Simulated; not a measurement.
# Birefringence of ZrO₂

ZrO₂ (space group P4₂/nmc, No. 137), with a = 3.596 Å and c = 5.177 Å. The response was computed with LDA, from independent transitions between the bands, on a mesh of 8 × 8 × 6 k-points with the bands interpolated in between.

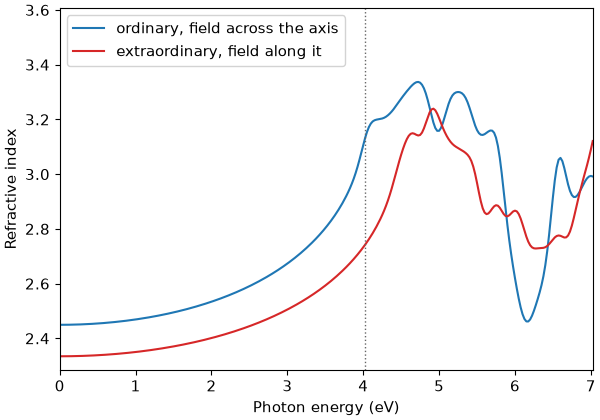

| photon energy (eV) | ordinary | extraordinary | difference |
| --- | --- | --- | --- |
| 0 | 2.450 | 2.335 | −0.115 |
| 1 | 2.469 | 2.350 | −0.119 |
| 2 | 2.534 | 2.401 | −0.133 |
| 3 | 2.673 | 2.505 | −0.168 |

In this calculation the crystal is optically negative below the gap: light polarised along the optic axis sees the lower index, and the difference far below the gap is −0.115. At 3.9 eV, just below the smallest vertical gap of 4.03 eV, it is −0.306. The dotted line marks that gap. The run leaves out local fields, which act differently on the two directions, so the difference may come out otherwise with them.

Excitons, which would raise the index near the gap, are left out. LDA as a rule gives too small a gap, and with it too large a refractive index. As a pure bulk crystal this form is stable only at raised temperature.

The run (SCF, optical response and bands, LDA, ZrO2, 6 atoms, k-mesh 6×6×5, cutoff 420 eV, dense mesh 8×8×6) took 22 s on 4 threads of Arm Neoverse V1, shared host.
